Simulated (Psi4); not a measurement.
**CS (carbon monosulfide): revPBE/cc-pVTZ**

Aim: the vertical ionisation energy of CS (carbon monosulfide) at revPBE/cc-pVTZ, from 2 runs. Input form: a Python script.

Program for the calculation: Psi4 1.11.

7 further runs of the same task are left out: 5 that didn't finish, 2 set aside as unsound or not needed.

**Measured values to compare with.**

From NIST CCCBDB, for the gas: dipole moment 1.98 D.

The results are compared with them further down.

### 1 The system as given

The species is CS (2 atoms), meant as a singlet with charge 0. As SMILES, `[C-]#[S+]`. The bond length is the measured one.

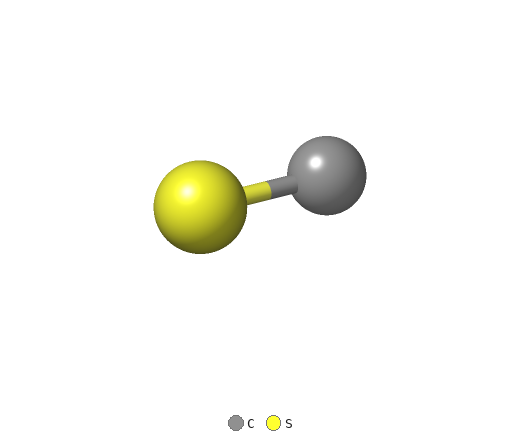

Viewed from a chosen angle; carbon grey, sulfur yellow.

### 2 The energy at revPBE/cc-pVTZ

The input, cs.py:

```python
import psi4

psi4.set_memory('1600 MB')
psi4.set_num_threads(1)
psi4.core.set_output_file('psi4.out', False)

molecule = psi4.geometry("""
C
S 1 1.534941
units angstrom
symmetry c1
no_reorient
no_com
""")

options = {'puream': True, 'e_convergence': 1e-09, 'd_convergence': 1e-08, 'scf_type': 'pk', 'dft_radial_points': 99, 'dft_spherical_points': 590}
psi4.set_options(options)

E, wfn = psi4.energy('revpbe/cc-pVTZ', molecule=molecule, return_wfn=True)
psi4.oeprop(wfn, 'WIBERG_LOWDIN_INDICES', 'LOWDIN_CHARGES', 'DIPOLE')
print(f'total energy {E:.8f} hartree = {E * 27.211386:.5f} eV')
```

Launch:

```console
$ python cs.py
```

psi4.out, shortened:

```text
[...]
  Running in c1 symmetry.
[...]
  Nuclear repulsion =   33.096394079199136
[...]
  Multiplicity = 1
[...]
  Nalpha       = 11
  Nbeta        = 11
[...]
    Number of basis functions: 64
[...]
   @RKS iter   1:  -435.90559567078492   -2.64131e-02   1.07822e-02 DIIS/ADIIS
[...]
   @RKS iter  10:  -436.16382604874462   -1.58025e-11   5.54737e-09 DIIS
[...]
    Orbital Energies [Eh]
    ---------------------
    Doubly Occupied:
       1A    -88.143861     2A     -9.990996     3A     -7.735687
       4A     -5.749103     5A     -5.749103     6A     -5.747462
       7A     -0.765398     8A     -0.474814     9A     -0.323949
      10A     -0.323949    11A     -0.266902
[...]
  @RKS Final Energy:  -436.16382604874462
   => Energetics <=
    Nuclear Repulsion Energy =             33.0963940791991362
    One-Electron Energy =                -665.9303103341422911
    Two-Electron Energy =                 227.5489064251468676
    DFT Exchange-Correlation Energy =     -30.8788162189483621
    Empirical Dispersion Energy =           0.0000000000000000
    VV10 Nonlocal Energy =                  0.0000000000000000
    Total Energy =                       -436.1638260487446246
[...]
 Multipole Moments:
 ------------------------------------------------------------------------------------
     Multipole            Electronic (a.u.)      Nuclear  (a.u.)        Total (a.u.)
 ------------------------------------------------------------------------------------
 L = 1.  Multiply by 2.5417464519 to convert [e a0] to [Debye]
 Dipole X            :          0.0000000            0.0000000            0.0000000
 Dipole Y            :          0.0000000            0.0000000            0.0000000
 Dipole Z            :          0.7327772            0.0110540            0.7438311
 Magnitude           :                                                    0.7438311
[...]
```

The script printed:

```text
total energy -436.16382605 hartree = -11868.62223 eV
```

Run time: 4.2 s. Hardware: 1 thread of Intel Xeon 6975P-C (Granite Rapids), shared host; peak memory 0.64 GiB.

### 3 The doublet cation, same level

The input, cs.py:

```python
import psi4

psi4.set_memory(1600000000)
psi4.set_num_threads(1)
psi4.set_output_file('psi4.out', False)

m = psi4.geometry("""
1 2
C      0.00000000     0.00000000     0.00000000
S      0.00000000     0.00000000     2.90061811
units au
symmetry c1
""")

options = {'reference': 'uks', 'puream': True, 'e_convergence': 1e-09, 'd_convergence': 1e-08, 'scf_type': 'pk', 'dft_radial_points': 99, 'dft_spherical_points': 590, 'maxiter': 200}
psi4.set_options(options)

E, wfn = psi4.energy("revpbe/cc-pVTZ", molecule=m, return_wfn=True)
psi4.oeprop(wfn, "MULLIKEN_CHARGES", "MAYER_INDICES", "QUADRUPOLE")
print(f'revpbe/cc-pVTZ energy: {E:.10f} Eh')
for k, v in sorted(psi4.core.scalar_variables().items()):
    print(f'{k:45s} {v:18.10f}')
```

Launch:

```console
$ python cs.py
```

psi4.out, shortened:

```text
[...]
  Running in c1 symmetry.
[...]
  Nuclear repulsion =   33.096394064780903
[...]
  Multiplicity = 2
[...]
  Nalpha       = 11
  Nbeta        = 10
[...]
    Number of basis functions: 64
[...]
   @UKS iter   1:  -435.65636844794329    2.22814e-01   6.47800e-03 DIIS/ADIIS
[...]
   @UKS iter  11:  -435.75148432357611   -3.20597e-11   6.40495e-09 DIIS
[...]
   @S^2 Observed:                7.855587365E-01
[...]
  @UKS Final Energy:  -435.75148432357611
   => Energetics <=
    Nuclear Repulsion Energy =             33.0963940647809025
    One-Electron Energy =                -658.4754253186674759
    Two-Electron Energy =                 220.1891191110461818
    DFT Exchange-Correlation Energy =     -30.5615721807357872
    Empirical Dispersion Energy =           0.0000000000000000
    VV10 Nonlocal Energy =                  0.0000000000000000
    Total Energy =                       -435.7514843235761077
[...]
 Multipole Moments:
 ------------------------------------------------------------------------------------
     Multipole            Electronic (a.u.)      Nuclear  (a.u.)        Total (a.u.)
 ------------------------------------------------------------------------------------
 L = 1.  Multiply by 2.5417464519 to convert [e a0] to [Debye]
 Dipole X            :         -0.0000000            0.0000000           -0.0000000
 Dipole Y            :         -0.0000000            0.0000000           -0.0000000
 Dipole Z            :         -0.2493792            0.0110540           -0.2383253
 Magnitude           :                                                    0.2383253
 L = 2.  Multiply by 1.3450342976 to convert [e a0^2] to [Debye ang]
 Quadrupole XX       :        -11.1728197            0.0000000          -11.1728197
 Quadrupole XY       :          0.0000000            0.0000000            0.0000000
[...]
  Mulliken Charges: (a.u.)
   Center  Symbol    Alpha    Beta     Spin     Total
       1     C     3.35663  2.29723  1.05940  0.34615
       2     S     7.64337  7.70277 -0.05940  0.65385
   Total alpha = 11.00000, Total beta = 10.00000, Total charge =  1.00000
  Mayer Bond Indices:
  Total Bond Index:
  Irrep: 1 Size: 2 x 2
                 1                   2
[...]
```

The script printed:

```text
revpbe/cc-pVTZ energy: -435.7514843236 Eh
CURRENT ENERGY                                   -435.7514843236
CURRENT REFERENCE ENERGY                         -435.7514843236
DD SOLVATION ENERGY                                 0.0000000000
DFT FUNCTIONAL TOTAL ENERGY                      -435.7514843236
DFT TOTAL ENERGY                                 -435.7514843236
DFT VV10 ENERGY                                     0.0000000000
DFT XC ENERGY                                     -30.5615721807
GRID ELECTRONS ALPHA                               10.9999999776
GRID ELECTRONS BETA                                 9.9999999766
GRID ELECTRONS TOTAL                               20.9999999542
NUCLEAR REPULSION ENERGY                           33.0963940648
ONE-ELECTRON ENERGY                              -658.4754253187
PCM POLARIZATION ENERGY                             0.0000000000
PE ENERGY                                           0.0000000000
SCF ITERATION ENERGY                             -435.7514843236
SCF ITERATIONS                                     11.0000000000
SCF TOTAL ENERGY                                 -435.7514843236
TWO-ELECTRON ENERGY                               220.1891191110
XC GRID RADIAL POINTS                              99.0000000000
XC GRID SPHERICAL POINTS                          590.0000000000
XC GRID TOTAL POINTS                           108494.0000000000
```

It took 5.4 s on 1 thread of Intel Xeon 6975P-C (Granite Rapids), shared host; peak memory 0.63 GiB.

### 4 What came out

At revPBE/cc-pVTZ:

| quantity | value |
| --- | --- |
| singlet CS: total energy | -436.16383 Eh |
| singlet CS: dipole moment | 1.89 D |
| singlet CS: HOMO energy | -7.26 eV |
| singlet CS: LUMO energy | -3.21 eV |
| singlet CS: HOMO–LUMO gap | 4.05 eV |
| doublet cation: total energy | -435.75148 Eh |
| doublet cation: HOMO energy (highest over α and β) | -16.97 eV |
| doublet cation: LUMO energy (lowest over α and β) | -14.79 eV |
| doublet cation: ⟨S²⟩ | 0.786 |
| vertical ionisation energy (to the doublet cation) | 11.220 eV |

Removing an electron at fixed nuclei costs 11.22 eV (259 kcal/mol). The negative HOMO energy of the first species, 7.26 eV, lies 3.96 eV below that difference. At revPBE/cc-pVTZ: Experiment gives 1.98 D for the dipole moment (NIST CCCBDB), so the computed value is 0.09 D (5 %) too low.
